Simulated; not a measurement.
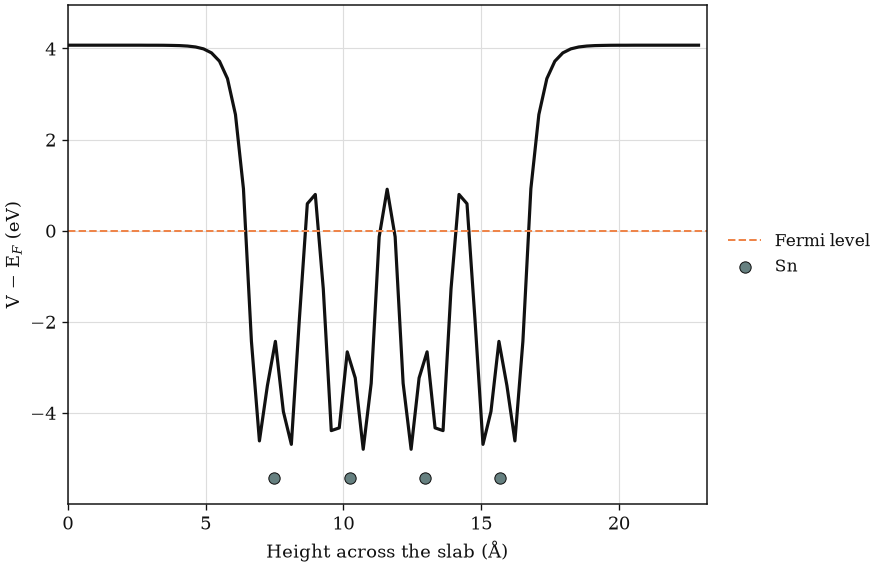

Plane-averaged electrostatic potential energy of an electron across the slab; circles at the bottom mark the heights of the atoms.

System: a (101) slab cut from Sn (I4/mmm), unrelaxed, 4 atoms in the cell.

```yaml
crystal:
  lattice:
    - [3.23465, 0.00000, 0.00000]
    - [-1.61733, 3.00604, 0.00000]
    - [0.00000, 0.00000, 23.17975]
  atoms:
    - { symbol: Sn, position: [0.28947, 0.57894, 0.32356] }
    - { symbol: Sn, position: [0.57894, 0.15788, 0.44119] }
    - { symbol: Sn, position: [0.86841, 0.73683, 0.55881] }
    - { symbol: Sn, position: [0.15788, 0.31577, 0.67644] }
```

DFT PBEsol, scalar-relativistic, plane waves, PAW, no spin polarisation, 12×12×1 k mesh, 420 eV cutoff, Gaussian smearing of 0.1 eV.

> What is the work function?

The work function is 4.07 eV, the same on both faces. The two vacuum levels agree, so the slab has no net dipole along its normal.

> How thick are slab and vacuum?

The outermost atoms are 8.2 Å apart, which leaves 15.0 Å of vacuum in a cell 23.2 Å high.

Run time: the PBEsol single point behind this (4 atoms in its input) took 28 s of wall time on one thread (processor not recorded). The program was a development build.
